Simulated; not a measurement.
# Neighbours in AlH₃, shell by shell

AlH₃ (space group R3̄c, No. 167), with a = 4.432 Å and c = 11.763 Å. Cell and atoms were relaxed with r²SCAN.

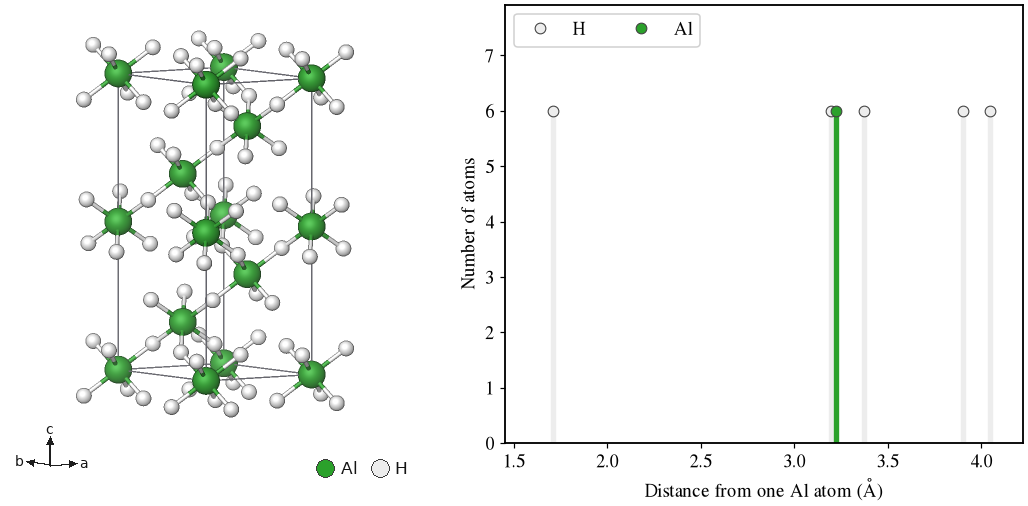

Counting outward from one Al, the atoms come in shells: 6 H at 1.71 Å, 6 H at 3.20 Å, 6 Al at 3.22 Å and 6 H at 3.37 Å. These are the distances at which a pair distribution function of the crystal peaks. The nearest other Al atoms lie 3.22 Å away, 1.89 times as far as the first shell.

```
distance (Å)  element  atoms
       1.708        H      6
       3.199        H      6
       3.223       Al      6
       3.372        H      6
       3.904        H      6
       4.047        H      6
```

The run (cell relaxation, r2SCAN, AlH3, 8 atoms, k-mesh 5×5×5, cutoff 500 eV) took 2.6 s on 4 threads of AMD EPYC 9R14 (Zen 4), shared host.
